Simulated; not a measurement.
**EuH3Pd: which magnetic order is lowest**

A self-consistent run ends on one state, which hangs on the start. Several orders of EuH3Pd are therefore started and their energies compared.

Main program and level: unnamed code; PBE with U = 6 eV on Eu f; plane-wave spin-polarised DFT, collinear, default PAW files, self-consistent single point.

### 1. Starting point

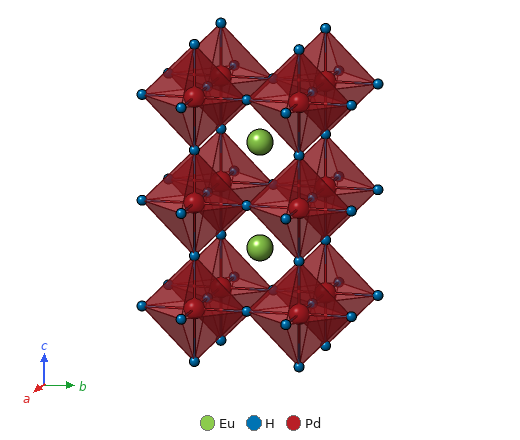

The cell as given, slightly off an axis (europium green, hydrogen blue, palladium red). 1×1×2 cells are drawn. Some periodic images of atoms are drawn too.

### 2. Start 1: ferro +

The first start has every moment pointing the same way.

Input file input.yaml:

```yaml
crystal:
  lattice:
    - [3.8001, 0.0, 0.0]
    - [0.0, 3.8001, 0.0]
    - [0.0, 0.0, 3.8001]
  atoms:
    - { symbol: Eu, position: [0.5, 0.5, 0.5], spin: 7.0 }
    - { symbol: H, position: [0.5, 0.0, 0.0] }
    - { symbol: H, position: [0.0, 0.5, 0.0] }
    - { symbol: H, position: [0.0, 0.0, 0.5] }
    - { symbol: Pd, position: [0.0, 0.0, 0.0] }
magnetization:
  spin_polarized: true
kpoints:
  mp_grid: { grid: [10, 10, 10] }
hamiltonian:
  xc: pbe
  hubbard:
    sites: [{ species: Eu, l: f, u_eff: 6.0 }]
    projectors: ortho-atomic
scf:
  occupations: { method: fermi_dirac, width: 0.15 }
  lower_state_search: "off"
checkpoint:
  write: ground.run
  compress: false
  write_wavefunctions: false
  write_every: 100000
```

Launch:

```
$ dft run input.yaml --threads 4 --pin off --max-ram 8192MiB --backend cpu --events-out ev --progress --plain --runs-dir out
```

Numbers of over 12 decimals in the logs are rounded to 6 here.

Output:

```text
Engine: dft, aarch64-unknown-linux-gnu
Pseudopotentials: kind: paw
Pseudopotential: Eu, paw, valence charge 17, recommended cutoff 420 eV (normal), Eu.paw
Pseudopotential: H, paw, valence charge 1, recommended cutoff 420 eV (normal), H.paw
Pseudopotential: Pd, paw, valence charge 18, recommended cutoff 420 eV (normal), Pd.paw
Functional definition: PBE
  parameter kappa = 0.804
  parameter beta = 0.066725
  exchange = pbe_x(kappa = kappa, mu = beta*pi^2/3)
  correlation = pbe_c(beta = beta)
Crystal: 5 atoms, lattice volume = 54.876 Å³
Basis set: ecut = 420 eV, 1045 PW (Γ)
Bands: 28, of which v1, the nominal top of the filled ones, is band 19 counted from 1 (18 counted from 0)
Symmetry: 48 space group operations
Space group: Pm-3m (ITA 221), of the structure as read, at distance tolerance 3.8e-5 Å
Magnetic group: BNS 221.92 (UNI 1594), of the structure as read, at distance tolerance 3.8e-5 Å
k-points: 56 of 1000
Non-local potential: Eu, projectors of the file, l = 0: 3, l = 1: 2, l = 2: 2, l = 3: 3
Non-local potential: H, projectors of the file, l = 0: 2, l = 1: 1
Non-local potential: Pd, projectors of the file, l = 0: 2, l = 1: 2, l = 2: 2, l = 3: 1
PAW form: soft (Blöchl's): semilocal exchange-correlation on the pseudo side does not see the compensation charge
PAW one-centre angular grid: Eu, 590 points (default); XC on 64 Gauss nodes
PAW one-centre angular grid: H, 110 points (default); XC on 64 Gauss nodes
PAW one-centre angular grid: Pd, 590 points (default); XC on 64 Gauss nodes
Initial density: superposition of atomic densities (chi_scale 0.1, normalization cell)
Starting moments: Σ|m| = 7 μB on 1 of 5 sites
Initial wavefunctions: pseudopotential atomic-orbital guess
Functional: x = pbe(κ = 0.804, μ = 0.219515), c = pbe(β = 0.066725)
SCF iter   1: F=—  HF=-15792.269250 eV  |F-HF|=—  |Δ(HF+E_count)|=         —  Δρ=2.95e-1 (↑2.95e-1 ↓2.31e-1)  dr2=3.97e1  dr2_m=2.96e1  M=7.893 μB ∫|m|=8.177 μB  β_m=1.00  ethr=3.10e-3  ⟨swp⟩=5.4  Hψ=11136  notcnv=0
preconditioner: auto → Kerker (q_TF=auto, 2.566 Å⁻¹)  [metal: Δε(μ)=0.046 eV  Ē_g=10.897 eV  σ=0.150 eV  W_gap=0.08  n_scr=18 (ndim 8)  ℏωp=26.5 eV  f_vac=0.000  D(μ)=2.27/eV (n_scr^D=18)]
spin=Collinear: Kerker preconditioning applied to the charge; magnetization (m = ρ↑ − ρ↓) channel mixes plain (no charge-response kernel on spin).
SCF iter   2: F=—  HF=-15780.656133 eV  |F-HF|=—  |Δ(HF+E_count)|=    1.16e1  Δρ=5.47e-2 (↑5.47e-2 ↓3.34e-2)  dr2=1.94e0  dr2_m=6.09e-1  M=7.184 μB ∫|m|=7.407 μB  β_m=1.00  ethr=3.10e-3  ⟨swp⟩=3.5  Hψ=8903  notcnv=0
SCF iter   3: F=—  HF=-15783.834079 eV  |F-HF|=—  |Δ(HF+E_count)|=    3.18e0  Δρ=2.54e-2 (↑2.54e-2 ↓1.58e-2)  dr2=6.08e-1  dr2_m=3.89e-2  M=7.097 μB ∫|m|=7.236 μB  β_m=1.00  ethr=3.10e-3  ⟨swp⟩=2.4  Hψ=5553  notcnv=0  defer=179
SCF iter   4: F=—  HF=-15786.564081 eV  |F-HF|=—  |Δ(HF+E_count)|=    2.73e0  Δρ=1.82e-2 (↑1.82e-2 ↓7.43e-3)  dr2=2.31e-1  dr2_m=4.21e-2  M=7.060 μB ∫|m|=7.154 μB  β_m=0.30  ethr=1.60e-3  ⟨swp⟩=3.3  Hψ=8045  notcnv=0  defer=244
SCF iter   5: F=—  HF=-15787.916261 eV  |F-HF|=—  |Δ(HF+E_count)|=    1.35e0  Δρ=5.57e-3 (↑4.44e-3 ↓5.57e-3)  dr2=2.13e-2  dr2_m=7.97e-3  M=7.073 μB ∫|m|=7.168 μB  β_m=1.00  ethr=6.07e-4  ⟨swp⟩=2.5  Hψ=5489  notcnv=0  defer=246
SCF iter   6: F=—  HF=-15788.608680 eV  |F-HF|=—  |Δ(HF+E_count)|=   6.92e-1  Δρ=2.95e-3 (↑2.14e-3 ↓2.95e-3)  dr2=1.20e-2  dr2_m=3.85e-4  M=7.076 μB ∫|m|=7.165 μB  β_m=1.00  ethr=5.61e-5  ⟨swp⟩=2.0  Hψ=5459  notcnv=0  defer=248
SCF iter   7: F=—  HF=-15789.000663 eV  |F-HF|=—  |Δ(HF+E_count)|=   3.92e-1  Δρ=2.03e-3 (↑2.03e-3 ↓1.29e-3)  dr2=1.38e-3  dr2_m=1.04e-3  M=7.074 μB ∫|m|=7.158 μB  β_m=0.30  ethr=3.16e-5  ⟨swp⟩=2.5  Hψ=5245  notcnv=0  defer=248
SCF iter   8: F=—  HF=-15789.154619 eV  |F-HF|=—  |Δ(HF+E_count)|=   1.54e-1  Δρ=2.23e-3 (↑2.23e-3 ↓1.06e-3)  dr2=8.63e-4  dr2_m=1.30e-3  M=7.073 μB ∫|m|=7.156 μB  β_m=0.30  ethr=3.64e-6  ⟨swp⟩=2.5  Hψ=5998  notcnv=0  defer=248
SCF iter   9: F=—  HF=-15789.227244 eV  |F-HF|=—  |Δ(HF+E_count)|=   7.26e-2  Δρ=1.40e-3 (↑1.40e-3 ↓1.17e-3)  dr2=1.74e-4  dr2_m=8.09e-4  M=7.073 μB ∫|m|=7.156 μB  β_m=0.30  ethr=2.27e-6  ⟨swp⟩=2.1  Hψ=4545  notcnv=0  defer=248
Mixer restart at iter 9: flushing history
spin-set hold released at iteration 9 (settled: charge residual and site-moment steps within their bounds): the magnetisation degrees of freedom join the quasi-Newton model from the next iteration; the mixer history was flushed
SCF iter  10: F=—  HF=-15789.262248 eV  |F-HF|=—  |Δ(HF+E_count)|=   3.50e-2  Δρ=1.11e-3 (↑1.04e-3 ↓1.11e-3)  dr2=3.45e-5  dr2_m=5.76e-4  M=7.074 μB ∫|m|=7.156 μB  β_m=0.65  ethr=4.57e-7  ⟨swp⟩=2.5  Hψ=4818  notcnv=0  defer=248
SCF iter  11: F=—  HF=-15789.297889 eV  |F-HF|=—  |Δ(HF+E_count)|=   3.56e-2  Δρ=9.28e-4 (↑9.28e-4 ↓3.56e-4)  dr2=1.94e-4  dr2_m=1.99e-4  M=7.074 μB ∫|m|=7.155 μB  β_m=0.59  ethr=9.09e-8  ⟨swp⟩=3.5  Hψ=6931  notcnv=0  defer=250
SCF iter  12: F=—  HF=-15789.297784 eV  |F-HF|=—  |Δ(HF+E_count)|=   1.05e-4  Δρ=2.60e-4 (↑2.27e-4 ↓2.60e-4)  dr2=2.11e-6  dr2_m=2.94e-5  M=7.075 μB ∫|m|=7.156 μB  β_m=0.75  ethr=9.09e-8  ⟨swp⟩=2.1  Hψ=4981  notcnv=0  defer=250
SCF iter  13: F=—  HF=-15789.297817 eV  |F-HF|=—  |Δ(HF+E_count)|=   3.31e-5  Δρ=9.38e-5 (↑9.38e-5 ↓5.36e-5)  dr2=1.38e-6  dr2_m=2.61e-6  M=7.075 μB ∫|m|=7.156 μB  β_m=0.87  ethr=5.55e-9  ⟨swp⟩=2.4  Hψ=4833  notcnv=0  defer=250
SCF iter  14: F=—  HF=-15789.297818 eV  |F-HF|=—  |Δ(HF+E_count)|=   9.01e-7  Δρ=1.22e-5 (↑1.22e-5 ↓1.18e-5)  dr2=4.30e-7  dr2_m=2.49e-9  M=7.075 μB ∫|m|=7.156 μB  β_m=0.76  ethr=3.64e-9  ⟨swp⟩=2.1  Hψ=4425  notcnv=0  defer=250
SCF iter  15: F=-15789.297818 eV  HF=-15789.297818 eV  |F-HF|=1.33e-8  |Δ(HF+E_count)|=   4.87e-8  Δρ=4.37e-6 (↑3.73e-6 ↓4.37e-6)  dr2=4.63e-8  dr2_m=4.53e-10  M=7.075 μB ∫|m|=7.156 μB  ethr=2.63e-10  ⟨swp⟩=6.0  Hψ=13012  notcnv=0
SCF 1 converged in 15 iterations: F = -15789.297818 eV  dr2 = 4.63e-8
  greatest PAW one-centre occupation: 1.000 electrons in one spin orbital (limit 2), on the Eu atom at site 0 (counted from 0), in its partial waves of l = 0
SCF converged after 15 iterations
Magnetization: 7.0752 μB (22.5376 up, 15.4624 down)
Absolute magnetization: 7.1592 μB (∫|ρ↑−ρ↓|, with the PAW one-centre terms)
Spin contamination: 0.0396 ħ² per cell (⟨S²⟩ above its minimum at these occupations)
Per-site moments (μB) at R_I (Å): [(6.808200, 1.108419), (-0.00854707, 0.783770625), (-0.00854707, 0.783770625), (-0.00854707, 0.783770625), (0.00141457, 0.783770625)]
Free energy (F): -15789.297818 eV
Harris-Foulkes:  -15789.297818 eV  (|F-HF|=1.33e-8)
Internal energy: -15789.239006 eV  (E = F + TS)
E sigma→0 (E₀):  -15789.268412 eV
Entropy (-TS):   -0.058811 eV (-11.762 meV/atom)
Fermi energy:    13.446119 eV
--- Per-component energies (eV) ---
  E_band       = -231.830770
  E_kinetic    = 905.607619
  E_local      = -4188.737437  (includes V_loc(G=0)·N_el)
  E_nonlocal   = 701.087015
  E_hartree    = 1690.015192
  E_xc         = -373.912753
  E_vxc        = -450.936364  (∫ρ·V_xc dr)
  E_hubbard    = 0.176564  (on-site DFT+U / exact-exchange correction)
  E_vhub       = -20.537740  (the Hubbard potential's part of the band-sum identity)
  E_paw        = -10143.379975  (= ΣΔE_a)
  E_vpaw       = -558.341730  (= ΣTr[D̂ρ^β])
  E_aug_tail   = -0.003038  (compensation charges beyond the density's cutoff)
  E_ewald      = -4380.092194
  E_smearing   = -0.058811  (= −TS)
  E_closure    = 0.000000  (closes the sum)
  Σ components = -15789.297818   (vs F -15789.297818, Δ=0.00e0)
Occupation matrices written to <dir>
```

Run time: 3.6 s. Hardware: 4 threads of Arm Neoverse V2, shared host; peak memory 0.46 GiB; 13 s of CPU time.

Reading the cycles: dr2 is the Hartree energy of the density residual (eV), the measure of convergence; HF is the Harris–Foulkes estimate of the energy, which meets the free energy F at convergence.

Site moment by atom:

```csv
atom,site moment (μB)
Eu1,6.81
H2,-0.01
H3,-0.01
H4,-0.01
Pd5,0.00
```

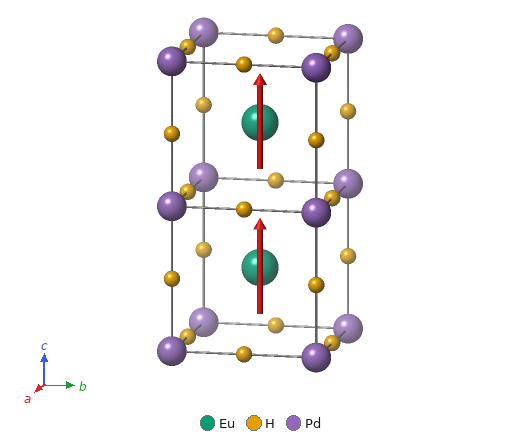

Site moment as arrows, the longest 6.81 μB. Up and down stand for the sign. Arrows give size and sign along the axis of quantisation, drawn up and down the page. 1×1×2 cells are drawn. Some periodic images of atoms are drawn too.

The run ends ferromagnetic, with moments up to 6.81 μB.

### 3. Start 2: antiferro q=(1/2,1/2,1/2) +−

Wavevectors q are in fractions of the reciprocal vectors of the first cell as typed.

Now an order with opposed moments, at the same cutoff and smearing.

The cell is doubled to 10 atoms to hold this order.

input.yaml, the sections that differ from step 2:

```yaml
crystal:
  lattice:
    - [7.6002, 0.0, 0.0]
    - [3.8001, 3.8001, 0.0]
    - [3.8001, 0.0, 3.8001]
  atoms:
    - { symbol: Eu, position: [0.75, 0.5, 0.5], spin: 7.0 }
    - { symbol: Eu, position: [0.25, 0.5, 0.5], spin: -7.0 }
    - { symbol: H, position: [0.25, 0.0, 0.0] }
    - { symbol: H, position: [0.75, 0.0, 0.0] }
    - { symbol: H, position: [0.75, 0.5, 0.0] }
    - { symbol: H, position: [0.25, 0.5, 0.0] }
    - { symbol: H, position: [0.75, 0.0, 0.5] }
    - { symbol: H, position: [0.25, 0.0, 0.5] }
    - { symbol: Pd, position: [0.0, 0.0, 0.0] }
    - { symbol: Pd, position: [0.5, 0.0, 0.0] }
kpoints:
  mp_grid: { grid: [5, 10, 10] }
# magnetization, hamiltonian, scf, checkpoint: as in step 2
```

Output:

```text
band count auto-derived: 56, from the close of a first SCF at 55 (N_el = 76.0; filled up to band 38; 55 by the electrons, moments and atoms)
[...]
Crystal: 10 atoms, lattice volume = 109.753 Å³
Basis set: ecut = 420 eV, 2109 PW (Γ)
Bands: 55, of which v1, the nominal top of the filled ones, is band 38 counted from 1 (37 counted from 0)
Symmetry: 48 space group operations
[...]
k-points: 28 of 500
[...]
Starting moments: Σ|m| = 14 μB on 2 of 10 sites
Starting magnetic order: antiferromagnet; a translation exchanges its spin sublattices: spin-degenerate at every k-point
[...]
SCF iter   1: F=—  HF=-31584.475950 eV  |F-HF|=—  |Δ(HF+E_count)|=         —  Δρ=2.65e-1 (↑2.65e-1 ↓2.65e-1)  dr2=7.73e1  dr2_m=5.93e1  M=0.000 μB ∫|m|=15.233 μB  β_m=1.00  ethr=3.10e-3  ⟨swp⟩=5.7  Hψ=5532  notcnv=0
[...]
SCF iter   4: F=—  HF=-31572.017893 eV  |F-HF|=—  |Δ(HF+E_count)|=    5.00e0  Δρ=1.06e-2 (↑1.06e-2 ↓1.06e-2)  dr2=2.97e-1  dr2_m=4.62e-2  M=0.000 μB ∫|m|=14.085 μB  β_m=0.30  ethr=1.56e-3  ⟨swp⟩=3.1  Hψ=3096  notcnv=0  defer=144
[...]
spin-set hold released at iteration 4 (site moments contracting): the magnetisation degrees of freedom join the quasi-Newton model from the next iteration; the mixer history was flushed
SCF iter   5: F=—  HF=-31575.644015 eV  |F-HF|=—  |Δ(HF+E_count)|=    3.63e0  Δρ=5.95e-3 (↑5.95e-3 ↓5.95e-3)  dr2=5.51e-2  dr2_m=2.37e-2  M=0.000 μB ∫|m|=14.106 μB  β_m=0.65  ethr=3.90e-4  ⟨swp⟩=2.0  Hψ=2925  notcnv=0  defer=154
[...]
SCF iter  12: F=-31578.572981 eV  HF=-31578.572981 eV  |F-HF|=1.01e-8  |Δ(HF+E_count)|=   1.40e-6  Δρ=5.02e-6 (↑5.02e-6 ↓5.02e-6)  dr2=9.56e-8  dr2_m=2.20e-9  M=0.000 μB ∫|m|=14.095 μB  ethr=1.32e-10  ⟨swp⟩=13.4  Hψ=8539  notcnv=0
SCF 1, on 55 bands, converged in 12 iterations: F = -31578.572981 eV; the run's SCF on all bands comes behind
[...]
The result of the SCF on 55 bands, without forces or a stress, told ahead of the SCF on all bands, whose result is the run's:
SCF converged after 12 iterations
Magnetization: 0.0000 μB (38.0000 up, 38.0000 down)
Absolute magnetization: 14.0960 μB (∫|ρ↑−ρ↓|, with the PAW one-centre terms)
[...]
Per-site moments (μB) at R_I (Å): [(6.798583, 1.108419), (-6.798583, 1.108419), (1.3106008487678462e-16, 0.783770625), (-6.4578695490867e-17, 0.783771), (1.0979441104590982e-15, 0.783770625), (-1.191238341196372e-15, 0.783770625), (-6.572888295258821e-16, 0.783770625), (6.20803217435919e-16, 0.783770625), (-3.561406314226967e-16, 0.783770625), (2.623804940153173e-16, 0.783771)]
Free energy (F): -31578.572981 eV
[...]
Internal energy: -31578.453986 eV  (E = F + TS)
E sigma→0 (E₀):  -31578.513483 eV
Entropy (-TS):   -0.118995 eV (-11.899 meV/atom)
Fermi energy:    13.464599 eV
[...]
--- Band table (eV; the first three rows and the last of 56) ---
  k-point 0 ↑: bands = [... 34 lower, 11.3641, 11.3641, 11.3641, 14.6392, 14.6530, 14.6530, 18.2368, 18.2368, ... 13 higher]
  k-point 1 ↑: bands = [... 34 lower, 11.3708, 11.3764, 11.3764, 14.4167, 14.6364, 14.9341, 17.5345, 17.5345, ... 13 higher]
  k-point 2 ↑: bands = [... 34 lower, 11.4071, 11.4101, 11.4101, 13.5805, 14.5855, 15.8558, 16.6613, 16.6613, ... 13 higher]
  k-point 27 ↓: bands = [... 34 lower, 11.5026, 12.1594, 12.3856, 12.6324, 13.3165, 15.2888, 15.8466, 15.8542, ... 13 higher]
Bands: 56, of which v1, the nominal top of the filled ones, is band 38 counted from 1 (37 counted from 0)
[...]
Starting moments: Σ|m| = 14 μB on 2 of 10 sites; this step starts from the density that it was given
iter 1 solved again at ethr=1.55e-8 eV; its pass at ethr=3.10e-3 eV (dr2=1.18e-5 eV) is discarded
[...]
SCF iter   2: F=-31578.572981 eV  HF=-31578.572981 eV  |F-HF|=1.03e-9  |Δ(HF+E_count)|=   1.20e-8  Δρ=4.01e-6 (↑4.01e-6 ↓4.01e-6)  dr2=6.72e-8  dr2_m=1.16e-9  M=0.000 μB ∫|m|=14.095 μB  ethr=1.27e-10  ⟨swp⟩=9.8  Hψ=5735  notcnv=0
SCF 2 converged in 2 iterations: F = -31578.572981 eV  dr2 = 6.72e-8
SCF converged after 14 iterations (12 of them on 55 bands)
Magnetization: 0.0000 μB (38.0000 up, 38.0000 down)
Absolute magnetization: 14.0960 μB (∫|ρ↑−ρ↓|, with the PAW one-centre terms)
[...]
Per-site moments (μB) at R_I (Å): [(6.798582, 1.108419), (-6.798582, 1.108419), (5.10105397074126e-17, 0.783770625), (6.536899192751168e-17, 0.783771), (5.296662566638907e-16, 0.783770625), (-5.310487181157297e-16, 0.783770625), (-1.1759141019252914e-16, 0.783770625), (1.913077520507981e-16, 0.783770625), (-3.3933872780186304e-16, 0.783770625), (3.1501406820013227e-16, 0.783771)]
Free energy (F): -31578.572981 eV
[...]
Internal energy: -31578.453986 eV  (E = F + TS)
E sigma→0 (E₀):  -31578.513483 eV
Entropy (-TS):   -0.118995 eV (-11.899 meV/atom)
Fermi energy:    13.464609 eV
[...]
--- Band table (eV; the first three rows and the last of 56) ---
  k-point 0 ↑: bands = [... 34 lower, 11.3641, 11.3641, 11.3641, 14.6393, 14.6530, 14.6530, 18.2368, 18.2368, ... 14 higher]
  k-point 1 ↑: bands = [... 34 lower, 11.3708, 11.3764, 11.3764, 14.4167, 14.6364, 14.9341, 17.5345, 17.5345, ... 14 higher]
  k-point 2 ↑: bands = [... 34 lower, 11.4072, 11.4101, 11.4101, 13.5805, 14.5855, 15.8558, 16.6613, 16.6613, ... 14 higher]
  k-point 27 ↓: bands = [... 34 lower, 11.5027, 12.1595, 12.3856, 12.6324, 13.3165, 15.2889, 15.8466, 15.8542, ... 14 higher]
Occupation matrices written to <dir>
```

Run time: 5.4 s. Hardware: 4 threads; peak memory 0.67 GiB.

Site moment by atom:

```csv
atom,site moment (μB)
Eu1,6.80
Eu2,-6.80
H3,0.00
H4,0.00
H5,0.00
H6,0.00
H7,0.00
H8,0.00
Pd9,0.00
Pd10,0.00
```

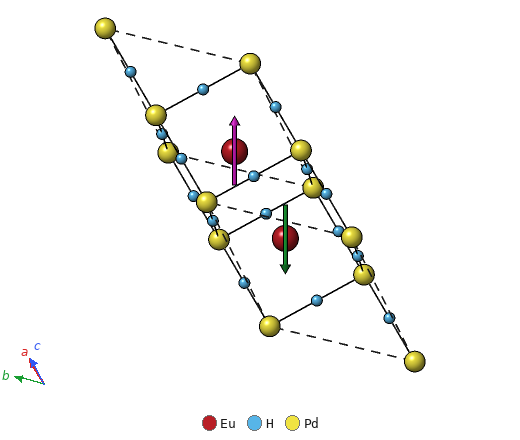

Site moment as arrows, the longest 6.80 μB. Up and down stand for the sign. Arrows give size and sign along the axis of quantisation, drawn up and down the page. The two directions have two colours. Some periodic images of atoms are drawn too.

The run ends antiferromagnetic, with moments up to 6.80 μB, 2.27 meV an atom above the first run in free energy.

(Continued in part 2 of 2.)

[Logs and program files are shortened in this print: banners, set-up blocks, solver, clock and traceback lines can be left out without a mark of their own.]

[Logs are printed without paths, hosts, clocks, repeated set-up lines and the standing remarks that a program may print on its own settings, such as how far it seeks lower states.]

[Hosts, paths, dates, database ids (printed as entryN), source tags and the programs' standing remarks are cut or masked in the printed files.]

[Where a cell is said to come from a database of computed structures, the database is the Materials Project.]
